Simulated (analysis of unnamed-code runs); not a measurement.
# Aligning the potential for V_N(2) in Be₃N₂, charge +1

An N vacancy in Be₃N₂ (P6₃/mmc), in a supercell of 120 atoms by PBEsol in GPAW. The plot shows how the electrostatic potential at each atom differs from that in the perfect host once the defect carries the charge +1, beside the potential of a point charge in the host's dielectric, repeated with the cell.

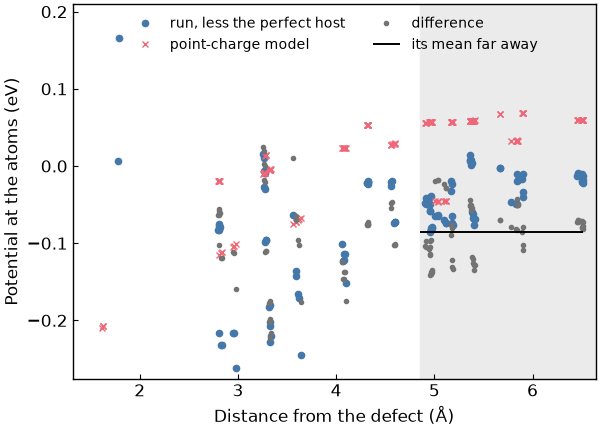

Near the defect the model needn't fit, since the charge is spread out and the atoms there have moved; far away the two should differ by a constant alone. The shaded range begins at 4.9 Å, the radius of the largest sphere that fits into the cell around the defect. Over the 63 atoms there the difference averages −0.086 eV, with a spread of 0.035 eV. The correction to the formation energy is the model's energy plus the charge times that shift: 0.1243 + (+1) × (−0.0857) = 0.0386 eV. The marks of five atoms near the defect lie partly outside the plot.

Values given without a source come from calculations.

Measured cost of this study's runs, whether or not they are used above, on shared hosts:

| program | run | level | formula | atoms | charge | k-mesh | cutoff | hardware | wall time |
| --- | --- | --- | --- | --- | --- | --- | --- | --- | --- |
| unnamed code | relaxation of atoms | PBEsol | Be72N47 | 119 | +1 | 1×1×1 | 420 eV | 2 threads of Arm Neoverse V1 | 3.6 min |
| unnamed code | relaxation of atoms | PBEsol, spin-polarised | Be72N47 | 119 | 0 | 1×1×1 | 420 eV | 2 threads of Arm Neoverse V1 | 6 min |
| unnamed code | relaxation of atoms | PBEsol | Be72N47 | 119 | +3 | 1×1×1 | 420 eV | 2 threads of Arm Neoverse V1 | 5 min |
| unnamed code | relaxation of atoms | PBEsol, spin-polarised | Be72N47 | 119 | +2 | 1×1×1 | 420 eV | 2 threads of Arm Neoverse V1 | 9.4 min |
